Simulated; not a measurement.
# V_N-Sb_Al (0) in a 54-atom cell of AlN (F-43m)

How does the lattice of AlN (F-43m) respond to V_N-Sb_Al at charge 0, and which states lie at the filling edge? The model is a cell of 54 host atoms with 1 site emptied and Sb put on another atom's site.

Calculated with an electronic-structure code; plane-wave PAW DFT, r2SCAN; relaxation and single points of a defect supercell.

## Step 1: Set-up

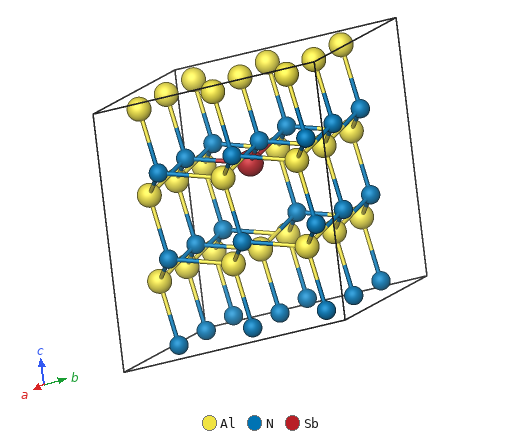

The cell as given, slightly off an axis (aluminium yellow, nitrogen blue, antimony red).

The cell holds 53 atoms: 26 Al, 26 N and 1 Sb. Its edges and angles: a = 9.269 Å, b = 9.269 Å, c = 9.269 Å, α = 60.0°, β = 60.0°, γ = 60.0°. It derives from AlN (space group F-43m). Nearest the centre at fractional (0.375, 0.375, 0.542): Sb28 at 0.95 Å, Al27 at 2.38 Å, Al32 at 2.38 Å, Al44 at 2.38 Å, N24 at 2.38 Å, N12 at 2.38 Å, N29 at 2.38 Å, N16 at 3.23 Å.

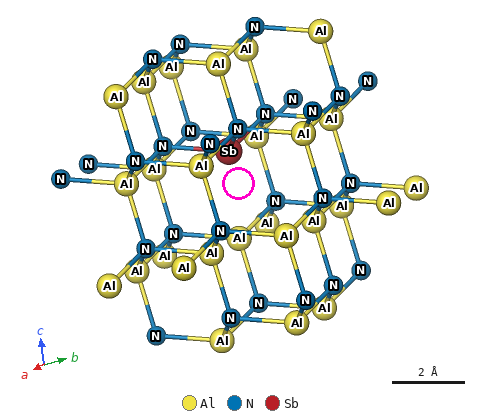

The atoms within 5 Å of the centre. A ring marks the centre wherever it is empty.

Coordinates:

```xyz
53
Lattice="0.0000 6.5542 6.5542 6.5542 0.0000 6.5542 6.5542 6.5542 0.0000" Properties=species:S:1:pos:R:3 pbc="T T T"
Al    0.0000    0.0000    0.0000
N     1.0924    1.0924    1.0924
Al    2.1847    2.1847    0.0000
N     3.2771    3.2771    1.0924
Al    4.3695    4.3695    0.0000
N     5.4618    5.4618    1.0924
Al    2.1847    0.0000    2.1847
N     3.2771    1.0924    3.2771
Al    4.3695    2.1847    2.1847
N     5.4618    3.2771    3.2771
Al    6.5542    4.3695    2.1847
N     7.6466    5.4618    3.2771
Al    4.3695    0.0000    4.3695
N     5.4618    1.0924    5.4618
Al    6.5542    2.1847    4.3695
N     7.6466    3.2771    5.4618
Al    8.7389    4.3695    4.3695
N     9.8313    5.4618    5.4618
Al    0.0000    2.1847    2.1847
N     1.0924    3.2771    3.2771
Al    2.1847    4.3695    2.1847
N     3.2771    5.4618    3.2771
Al    4.3695    6.5542    2.1847
N     5.4618    7.6466    3.2771
Al    2.1847    2.1847    4.3695
N     3.2771    3.2771    5.4618
Al    4.3695    4.3695    4.3695
Sb    6.5542    6.5542    4.3695
N     7.6466    7.6466    5.4618
Al    4.3695    2.1847    6.5542
N     5.4618    3.2771    7.6466
Al    6.5542    4.3695    6.5542
N     7.6466    5.4618    7.6466
Al    8.7389    6.5542    6.5542
N     9.8313    7.6466    7.6466
Al    0.0000    4.3695    4.3695
N     1.0924    5.4618    5.4618
Al    2.1847    6.5542    4.3695
N     3.2771    7.6466    5.4618
Al    4.3695    8.7389    4.3695
N     5.4618    9.8313    5.4618
Al    2.1847    4.3695    6.5542
N     3.2771    5.4618    7.6466
Al    4.3695    6.5542    6.5542
N     5.4618    7.6466    7.6466
Al    6.5542    8.7389    6.5542
N     7.6466    9.8313    7.6466
Al    4.3695    4.3695    8.7389
N     5.4618    5.4618    9.8313
Al    6.5542    6.5542    8.7389
N     7.6466    7.6466    9.8313
Al    8.7389    8.7389    8.7389
N     9.8313    9.8313    9.8313
```

The host's dielectric constants go in as inputs: 4.64 for the electrons alone, 8.51 with the ions, computed on the host (DFPT, PBEsol, on the r2SCAN cell), and a cell off the functional's own equilibrium shifts the ionic part.

The cell's shortest repeat is 9.3 Å.

Spin is on, and the cell's moment is fixed at 1 μB.

## Step 2: Relaxation, r2SCAN

Each atom starts 0.05 Å or so off its site in a random direction: a symmetric start keeps its symmetry, and would miss off-centre moves and Jahn–Teller distortions. Forces are taken at one point at (¼, ¼, ¼). The electron count is odd, so at least one spin is unpaired; this run locks the moment at 1 μB.

Contents of q0_M1.relax/input.yaml:

```yaml
crystal:
  lattice:
    - [0.0, 6.55418986, 6.55418986]
    - [6.55418986, 0.0, 6.55418986]
    - [6.55418986, 6.55418986, 0.0]
  atoms:
    - { symbol: Al, position: [0.0, 0.0, 0.0] }
    - { symbol: "N", position: [0.08333333, 0.08333333, 0.08333333] }
    - { symbol: Al, position: [0.0, 0.0, 0.33333333] }
    - { symbol: "N", position: [0.08333333, 0.08333333, 0.41666667] }
    - { symbol: Al, position: [0.0, 0.0, 0.66666667] }
    - { symbol: "N", position: [0.08333333, 0.08333333, 0.75] }
    - { symbol: Al, position: [0.0, 0.33333333, 0.0] }
    - { symbol: "N", position: [0.08333333, 0.41666667, 0.08333333] }
    - { symbol: Al, position: [0.0, 0.33333333, 0.33333333] }
    - { symbol: "N", position: [0.08333333, 0.41666667, 0.41666667] }
    - { symbol: Al, position: [0.0, 0.33333333, 0.66666667] }
    - { symbol: "N", position: [0.08333333, 0.41666667, 0.75] }
    - { symbol: Al, position: [0.0, 0.66666667, 0.0] }
    - { symbol: "N", position: [0.08333333, 0.75, 0.08333333] }
    - { symbol: Al, position: [0.0, 0.66666667, 0.33333333] }
    - { symbol: "N", position: [0.08333333, 0.75, 0.41666667] }
    - { symbol: Al, position: [0.0, 0.66666667, 0.66666667] }
    - { symbol: "N", position: [0.08333333, 0.75, 0.75] }
    - { symbol: Al, position: [0.33333333, 0.0, 0.0] }
    - { symbol: "N", position: [0.41666667, 0.08333333, 0.08333333] }
    - { symbol: Al, position: [0.33333333, 0.0, 0.33333333] }
    - { symbol: "N", position: [0.41666667, 0.08333333, 0.41666667] }
    - { symbol: Al, position: [0.33333333, 0.0, 0.66666667] }
    - { symbol: "N", position: [0.41666667, 0.08333333, 0.75] }
    - { symbol: Al, position: [0.33333333, 0.33333333, 0.0] }
    - { symbol: "N", position: [0.41666667, 0.41666667, 0.08333333] }
    - { symbol: Al, position: [0.33333333, 0.33333333, 0.33333333] }
    - { symbol: Sb, position: [0.33333333, 0.33333333, 0.66666667] }
    - { symbol: "N", position: [0.41666667, 0.41666667, 0.75] }
    - { symbol: Al, position: [0.33333333, 0.66666667, 0.0] }
    - { symbol: "N", position: [0.41666667, 0.75, 0.08333333] }
    - { symbol: Al, position: [0.33333333, 0.66666667, 0.33333333] }
    - { symbol: "N", position: [0.41666667, 0.75, 0.41666667] }
    - { symbol: Al, position: [0.33333333, 0.66666667, 0.66666667] }
    - { symbol: "N", position: [0.41666667, 0.75, 0.75] }
    - { symbol: Al, position: [0.66666667, 0.0, 0.0] }
    - { symbol: "N", position: [0.75, 0.08333333, 0.08333333] }
    - { symbol: Al, position: [0.66666667, 0.0, 0.33333333] }
    - { symbol: "N", position: [0.75, 0.08333333, 0.41666667] }
    - { symbol: Al, position: [0.66666667, 0.0, 0.66666667] }
    - { symbol: "N", position: [0.75, 0.08333333, 0.75] }
    - { symbol: Al, position: [0.66666667, 0.33333333, 0.0] }
    - { symbol: "N", position: [0.75, 0.41666667, 0.08333333] }
    - { symbol: Al, position: [0.66666667, 0.33333333, 0.33333333] }
    - { symbol: "N", position: [0.75, 0.41666667, 0.41666667] }
    - { symbol: Al, position: [0.66666667, 0.33333333, 0.66666667] }
    - { symbol: "N", position: [0.75, 0.41666667, 0.75] }
    - { symbol: Al, position: [0.66666667, 0.66666667, 0.0] }
    - { symbol: "N", position: [0.75, 0.75, 0.08333333] }
    - { symbol: Al, position: [0.66666667, 0.66666667, 0.33333333] }
    - { symbol: "N", position: [0.75, 0.75, 0.41666667] }
    - { symbol: Al, position: [0.66666667, 0.66666667, 0.66666667] }
    - { symbol: "N", position: [0.75, 0.75, 0.75] }
  host:
    repeats: [3, 3, 3]
    atoms:
      - { symbol: Al, position: [0.0, 0.0, 0.0] }
      - { symbol: "N", position: [0.25, 0.25, 0.25] }
basis:
  ecutwfc: 500
  xc_grid: 2
hamiltonian:
  xc: r2scan
  pseudopotentials: { kind: paw, paw: { folder: soft_1 } }
kpoints:
  mp_grid: { grid: [1, 1, 1], shift: [0.25, 0.25, 0.25] }
magnetization:
  spin_polarized: true
  initial_magnetization: 1
  spin_locking: { lock_magnetization: hard }
scf:
  occupations: { method: fixed }
  max_iter: 60
output:
  forces: true
  charged_corrections:
    epsilon: 4.64
    static_epsilon: 8.51
    defect_position: [0.375, 0.375, 0.541667]
relax:
  f_tol: 0.02
  max_steps: 80
  random_displacement: { amplitude: 0.05, seed: 7187 }
checkpoint:
  write: "../q0_M1.relax.run"
  compress: false
  write_wavefunctions: true
  write_every: 100000
```

Launch:

```bash
> dft run input.yaml --threads 4 --pin off --max-ram 7536MiB --backend cpu --events-out ev --progress --plain --runs-dir out
```

Numbers of over 12 decimals in the logs are rounded to 6 here.

Output:

```text
[... repeated set-up lines and file paths are left out, and long positions are rounded to six places ...]
Warning: This run holds its total moment fixed (magnetization.spin_locking.lock_magnetization: hard) and mixes its density by anderson or broyden (scf.mixing.algorithm, typed or taken by auto). [...]
Engine: dft, x86_64-unknown-linux-gnu
Pseudopotentials: kind: paw
Pseudopotential: Al, paw, valence charge 3, recommended cutoff 500 eV (meta_gga), soft_1/Al.paw
Pseudopotential: N, paw, valence charge 5, recommended cutoff 500 eV (meta_gga), soft_1/N.paw
Pseudopotential: Sb, paw, valence charge 15, recommended cutoff 500 eV (meta_gga), soft_1/Sb.paw
Functional definition: r2SCAN
  parameter k0 = 0.174
  parameter k1 = 0.065
  parameter a1 = 4.9479
  exchange = r2scan_x(k0 = k0, k1 = k1, a1 = a1)
  correlation = r2scan_c
Crystal: 53 atoms, lattice volume = 563.102 Å³
Basis set: ecut = 500 eV, 14331 PW (Γ), exchange–correlation on 144×144×144 points (8 copies of the dense FFT grid, shifted against one another)
Bands: 165, of which v1, the nominal top of the filled ones, is band 112 counted from 1 (111 counted from 0)
Symmetry: 1 space group operations
k-points: 1
Non-local potential: Al, projectors of the file, l = 0: 2, l = 1: 2, l = 2: 1
Non-local potential: N, projectors of the file, l = 0: 2, l = 1: 2, l = 2: 1
Non-local potential: Sb, projectors of the file, l = 0: 2, l = 1: 2, l = 2: 2, l = 3: 1
PAW form: soft (Blöchl's): semilocal exchange-correlation on the pseudo side does not see the compensation charge
PAW frozen core: Al, regenerated for the run's functional (the file was generated under x = pbe(κ = 0.804, μ = 0.219515), c = pbe(β = 0.066725))
PAW frozen core: N, regenerated for the run's functional (the file was generated under x = pbe(κ = 0.804, μ = 0.219515), c = pbe(β = 0.066725))
PAW frozen core: Sb, regenerated for the run's functional (the file was generated under x = pbe(κ = 0.804, μ = 0.219515), c = pbe(β = 0.066725))
PAW one-centre angular grid: Al, 302 points (default); XC on 160 Gauss nodes
PAW one-centre angular grid: N, 302 points (default); XC on 160 Gauss nodes
PAW one-centre angular grid: Sb, 590 points (default); XC on 160 Gauss nodes
Initial density: superposition of atomic densities (chi_scale 0.1, normalization cell, long waves kept (reshape's long-wave potential 0.18 eV rms))
Starting moments: Σ|m| = 1 μB on 53 of 53 sites
Initial wavefunctions: pseudopotential atomic-orbital guess
Functional: x = r2scan, c = r2scan; τ floored in thin density (d = 2e-4 eV/Å³)
SCF iter   1: F=—  HF=-30652.828799 eV  |F-HF|=—  |Δ(HF+E_count)|=         —  Δρ=6.74e-2 (↑6.67e-2 ↓6.74e-2)  dr2=1.26e2  dr2_τ=3.65e0  dr2_m=2.51e-2  M=1.000 μB ∫|m|=1.002 μB  β_m=1.20  ethr=3.10e-3  ⟨swp⟩=4.0  Hψ=1116  notcnv=0  defer=102
preconditioner: auto → Resta (q_TF=auto, 2.338 Å⁻¹)  ε∞=3.3  [insulator: Δε(μ)=0.264 eV  Ē_g=15.097 eV  n_scr=112 (ndim 8)  ℏωp=22.8 eV  f_vac=0.000  ε∞_Penn≈3.3]
spin=Collinear: Resta preconditioning applied to the charge; magnetization (m = ρ↑ − ρ↓) channel mixes plain (no charge-response kernel on spin).
SCF iter   2: F=—  HF=-30628.359998 eV  |F-HF|=—  |Δ(HF+E_count)|=    2.45e1  Δρ=3.47e-2 (↑3.47e-2 ↓3.46e-2)  dr2=3.39e1  dr2_τ=2.78e-1  dr2_m=3.78e-3  M=1.000 μB ∫|m|=1.138 μB  β_m=1.20  ethr=3.10e-3  ⟨swp⟩=3.0  Hψ=573  notcnv=0  defer=102  κ⁻¹=1.0e0(r=1)
SCF iter   3: F=—  HF=-30624.431859 eV  |F-HF|=—  |Δ(HF+E_count)|=    3.93e0  Δρ=1.76e-2 (↑1.75e-2 ↓1.76e-2)  dr2=4.41e0  dr2_τ=4.40e-2  dr2_m=1.56e-3  M=1.000 μB ∫|m|=1.353 μB  β_m=1.20  ethr=3.10e-3  ⟨swp⟩=3.0  Hψ=571  notcnv=0  defer=102  κ⁻¹=6.0e-2(r=2)
SCF iter   4: F=—  HF=-30624.901305 eV  |F-HF|=—  |Δ(HF+E_count)|=   4.69e-1  Δρ=1.15e-2 (↑1.15e-2 ↓1.15e-2)  dr2=1.54e0  dr2_τ=2.15e-2  dr2_m=1.02e-3  M=1.000 μB ∫|m|=1.478 μB  β_m=1.20  ethr=1.98e-3  ⟨swp⟩=2.0  Hψ=293  notcnv=0  defer=103  κ⁻¹=6.4e-3(r=3)
SCF iter   5: F=—  HF=-30625.082453 eV  |F-HF|=—  |Δ(HF+E_count)|=   1.81e-1  Δρ=1.55e-3 (↑1.55e-3 ↓1.55e-3)  dr2=5.26e-2  dr2_τ=6.43e-4  dr2_m=4.23e-4  M=1.000 μB ∫|m|=1.769 μB  β_m=1.20  ethr=6.92e-4  ⟨swp⟩=3.5  Hψ=437  notcnv=0  defer=103  κ⁻¹=7.5e-5(r=4)
SCF iter   6: F=—  HF=-30625.090234 eV  |F-HF|=—  |Δ(HF+E_count)|=   7.78e-3  Δρ=7.74e-4 (↑7.06e-4 ↓7.74e-4)  dr2=1.10e-2  dr2_τ=1.50e-4  dr2_m=2.20e-4  M=1.000 μB ∫|m|=1.859 μB  β_m=1.20  ethr=2.36e-5  ⟨swp⟩=3.0  Hψ=464  notcnv=0  defer=103  κ⁻¹=3.9e-5(r=5)
SCF iter   7: F=—  HF=-30625.095012 eV  |F-HF|=—  |Δ(HF+E_count)|=   4.78e-3  Δρ=4.20e-4 (↑4.17e-4 ↓4.20e-4)  dr2=3.19e-3  dr2_τ=2.42e-5  dr2_m=5.91e-5  M=1.000 μB ∫|m|=1.895 μB  β_m=1.20  ethr=4.93e-6  ⟨swp⟩=2.5  Hψ=459  notcnv=0  defer=103  κ⁻¹=1.6e-5(r=6)
SCF iter   8: F=—  HF=-30625.096272 eV  |F-HF|=—  |Δ(HF+E_count)|=   1.26e-3  Δρ=2.26e-4 (↑2.17e-4 ↓2.26e-4)  dr2=1.01e-3  dr2_τ=6.70e-6  dr2_m=1.22e-5  M=1.000 μB ∫|m|=1.906 μB  β_m=1.20  ethr=1.43e-6  ⟨swp⟩=3.0  Hψ=513  notcnv=0  defer=103  κ⁻¹=4.3e-6(r=7)
SCF iter   9: F=—  HF=-30625.096625 eV  |F-HF|=—  |Δ(HF+E_count)|=   3.54e-4  Δρ=9.59e-5 (↑9.59e-5 ↓9.41e-5)  dr2=2.18e-4  dr2_τ=1.38e-6  dr2_m=2.89e-6  M=1.000 μB ∫|m|=1.920 μB  β_m=1.20  ethr=4.51e-7  ⟨swp⟩=3.0  Hψ=428  notcnv=0  defer=103  κ⁻¹=1.5e-6(r=8)
[...]
relax step   9: F+E_penalty+E_count = -30629.08595946 eV  Δ(F+E_penalty+E_count) = -8.152e-2 eV  max|allowed force component| = 1.630e-1 eV/Å  Δτ_max = 0.0882 Å  (7 SCF iters, dr2 threshold 1.00e-4 eV, accepted)
relax step  10: F+E_penalty+E_count = -30629.09434817 eV  Δ(F+E_penalty+E_count) = -8.389e-3 eV  max|allowed force component| = 3.984e-2 eV/Å  Δτ_max = 0.0183 Å  (7 SCF iters, dr2 threshold 2.30e-6 eV, accepted)
relax step  11: F+E_penalty+E_count = -30629.09511537 eV  Δ(F+E_penalty+E_count) = -7.672e-4 eV  max|allowed force component| = 2.260e-2 eV/Å  Δτ_max = 0.0055 Å  (8 SCF iters, accepted)
relax step  12: F+E_penalty+E_count = -30629.09504104 eV  Δ(F+E_penalty+E_count) = +7.433e-5 eV  max|allowed force component| = 2.034e-2 eV/Å  Δτ_max = 0.0072 Å  (9 SCF iters, rejected (line search))
[...]
relax step  13: F+E_penalty+E_count = -30629.09524895 eV  Δ(F+E_penalty+E_count) = -1.336e-4 eV  max|allowed force component| = 5.380e-3 eV/Å  Δτ_max = 0.0035 Å  (8 SCF iters, accepted)
NSCF: frozen V_eff on 1 k-points
the band table was solved once a step of the walk had ended and its energy, with any forces and stress, was formed, with the checks that follow a solve (1853 applications of the Hamiltonian). They found nothing against the state; [...]
iter 1 solved again at ethr=5.83e-12 eV; its pass at ethr=3.10e-3 eV (dr2=1.30e-8 eV) is discarded
SCF iter   1: F=—  HF=-30629.095249 eV  |F-HF|=—  |Δ(HF+E_count)|=         —  Δρ=8.77e-7 (↑8.77e-7 ↓8.62e-7)  dr2=1.30e-8  dr2_τ=8.76e-11  dr2_m=1.23e-10  M=1.000 μB ∫|m|=1.224 μB  β_m=1.20  ethr=5.83e-12  ⟨swp⟩=1.0  Hψ=918  notcnv=0
SCF iter   2: F=-30629.095249 eV  HF=-30629.095249 eV  |F-HF|=5.14e-9  |Δ(HF+E_count)|=   5.14e-9  Δρ=6.46e-7 (↑6.46e-7 ↓6.39e-7)  dr2=7.46e-9  dr2_τ=4.65e-11  dr2_m=1.15e-11  M=1.000 μB ∫|m|=1.224 μB  ethr=5.82e-12  ⟨swp⟩=3.0  Hψ=722  notcnv=0
SCF 14 converged in 2 iterations: F = -30629.095249 eV  dr2 = 7.46e-9
NSCF: frozen V_eff on 1 k-points
the band table was solved once a step of the walk had ended and its energy, with any forces and stress, was formed, with the checks that follow a solve (1276 applications of the Hamiltonian). They found nothing against the state; [...]
SCF converged after 2 iterations
Stability not checked: this state was not tested for a lower state beside it, because the mixer in use, unlike msr1, does not test its closes by its own steps (another_mixer; see scf.mixing.algorithm and scf.lower_state_search)
Magnetization: 1.0000 μB (112.0000 up, 111.0000 down)
Absolute magnetization: 1.2302 μB (∫|ρ↑−ρ↓|, with the PAW one-centre terms)
Spin contamination: 0.0100 ħ² per cell (⟨S²⟩ above its minimum at these occupations)
Per-site moments (μB) at R_I (Å): [(-6.602483133462319e-6, 0.778987), (-0.00140298, 0.776984), (0.00215915, 0.770344), [... 50 left out ...]
Free energy (F): -30629.095249 eV
Harris-Foulkes:  -30629.095249 eV  (|F-HF|=5.14e-9)
Internal energy: -30629.095249 eV  (E = F + TS)
E sigma→0 (E₀):  -30629.095249 eV
Fermi energy:    9.565659 (↑ 9.551683, ↓ 9.565659) eV
--- Per-component energies (eV) ---
  E_band       = 172.226914
  E_kinetic    = 4279.290657
  E_local      = -7290.277321  (includes V_loc(G=0)·N_el)
  E_nonlocal   = 1528.735034
  E_hartree    = 2831.443326
  E_xc         = -2594.888408
  E_vxc        = -3160.398657  (∫ρ·V_xc dr)
  E_paw        = -20301.837569  (= ΣΔE_a)
  E_vpaw       = -1016.732260  (= ΣTr[D̂ρ^β])
  E_aug_tail   = -0.000051  (compensation charges beyond the density's cutoff)
  E_vtau       = 168.722786  (kinetic-family band-sum trace: ∫τ·v_τ [+ j·A + Jᵃ·Aᵃ] dr)
  E_ewald      = -9079.735479
  E_core_change = -1.825438  (= ΣΔE_core)
  E_smearing   = -0.000000  (= −TS)
  E_closure    = -0.000000  (closes the sum)
  Σ components = -30629.095249   (vs F -30629.095249, Δ=0.00e0)
--- Forces (eV/Å), atoms counted from 1 ---
  atom   1  Al    -0.00029027     0.00101212    -0.00065337
  atom   2  N      0.00142029    -0.00059845    -0.00089204
  [... 9 atoms left out ...]
  atom  12  N      0.00217564    -0.00300247    -0.00012086
  [... 11 atoms left out ...]
  atom  24  N     -0.00025224    -0.00313054     0.00375293
  [... 2 atoms left out ...]
  atom  27  Al     0.00130631    -0.00048698    -0.00004710
  atom  28  Sb     0.00529719    -0.00418896    -0.00022197
  atom  29  N     -0.00165419    -0.00282051    -0.00166534
  [... 2 atoms left out ...]
  atom  32  Al     0.00131873     0.00192168    -0.00141715
  atom  33  N      0.00124398    -0.00077242    -0.00013760
  atom  34  Al    -0.00037687     0.00080016    -0.00183154
  [... 9 atoms left out ...]
  atom  44  Al     0.00204405     0.00056784     0.00045490
  [... 1 atom left out ...]
  atom  46  Al     0.00023473     0.00018585     0.00066282
  [... 7 atoms left out ...]
  max |Σ_I F_I| component: 2.62e-2 eV/Å
--- Band table (eV) ---
  k-point 0 ↑: bands = ["-20.6692", "-20.6337", "-20.5283", "-20.5114", [... 157 left out ...] "18.4222", "18.5164", "18.5882", "18.7709"]
  k-point 0 ↓: bands = ["-20.5929", "-20.5879", "-20.5003", "-20.4692", [... 157 left out ...] "18.4411", "18.5755", "18.6100", "18.7855"]
--- Relaxed structure (13 steps of the walk, 12 accepted, 0 SCFs on fresh bases) ---
  F+E_penalty+E_count = -30629.09524895 eV   max|allowed force component| = 5.380e-3 eV/Å
  atoms:
    - { symbol: Al, position: [0.000162, -0.000286, -0.002153] }
    - { symbol: N, position: [0.084473, 0.083999, 0.080126] }
    [... 9 atoms left out ...]
    - { symbol: N, position: [0.072081, 0.422891, 0.750691] }
    [... 11 atoms left out ...]
    - { symbol: N, position: [0.423363, 0.071500, 0.750773] }
    [... 2 atoms left out ...]
    - { symbol: Al, position: [0.316714, 0.316294, 0.342708] }
    - { symbol: Sb, position: [0.357057, 0.356465, 0.578505] }
    - { symbol: N, position: [0.421692, 0.421255, 0.758055] }
    [... 2 atoms left out ...]
    - { symbol: Al, position: [0.323296, 0.685273, 0.338499] }
    - { symbol: N, position: [0.418526, 0.753780, 0.418370] }
    - { symbol: Al, position: [0.333852, 0.665316, 0.670051] }
    [... 9 atoms left out ...]
    - { symbol: Al, position: [0.685732, 0.322859, 0.338498] }
    [... 1 atom left out ...]
    - { symbol: Al, position: [0.665743, 0.333416, 0.670066] }
    [... 7 atoms left out ...]
```

Run time: 4.5 min. Hardware: 4 threads of Intel Xeon Platinum 8223CL at 3.00GHz (Skylake/Cascade Lake), shared host; peak memory 1.9 GiB; 17 min of CPU time.

(Continued in part 2 of 2.)

[Logs are printed without paths, hosts, clocks, repeated set-up lines and the standing remarks that a program may print on its own settings, such as how far it seeks lower states.]

[Hosts, paths, dates, database ids (printed as entryN), source tags and the programs' standing remarks are cut or masked in the printed files.]

[A defect's name tells the site on which it was built; relaxed atoms can leave that site.]

[For some hosts the program warned that the k-mesh of the response run may be too coarse for force constants and the static dielectric constant; such warnings are not shown here.]
